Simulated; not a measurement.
# A sum rule for HfO₂

HfO₂, cubic, space group Fm3̄m (No. 225); a = 5.115 Å. The response was computed with PBE, for independent particles, on a mesh of 6 × 6 × 6 k-points, with Gaussian lines of 0.47 eV full width.

All transitions between bands add to the electrons' share of the dielectric constant, ε∞, each weighted by the inverse of its energy.

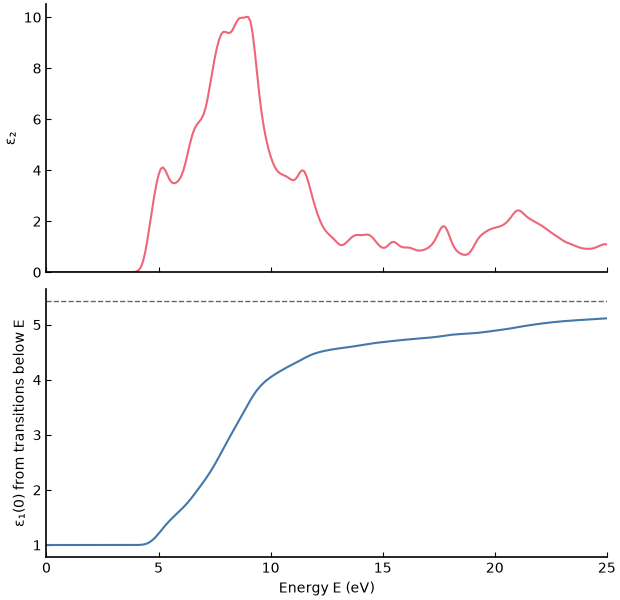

The lower curve adds up the transitions by ε₁(0) = 1 + (2/π) ∫ ε₂(E)/E dE, from zero to the energy on the axis. The dashed line marks where the run's own curve of ε₁ starts, 5.42. Transitions to still higher bands, which that curve lacks, take ε∞ to 5.50. Half of what exceeds 1 is reached at 8.5 eV; transitions above 12 eV add 1.02. The integral ends at 5.12, so a small part comes from transitions beyond the plot. Weighted with E instead of 1/E, the same integral counts electrons: up to 25 eV it comes to 10.6 electrons for each HfO₂.

Without local fields ε∞ as a rule comes out larger than with them. The attraction between electron and hole is left out; it would move strength to lower energies. PBE as a rule gives too small a gap, and with it too large a dielectric constant. Spin–orbit coupling, sizeable for Hf, isn't included. As a pure bulk crystal this form is stable only at raised temperature.

Cost of the run (SCF and optical response, PBE, HfO2, 3 atoms, k-mesh 6×6×6, cutoff 420 eV, dense mesh 6×6×6): 1.4 s of wall time on 16 threads of Arm Neoverse V2, shared host.
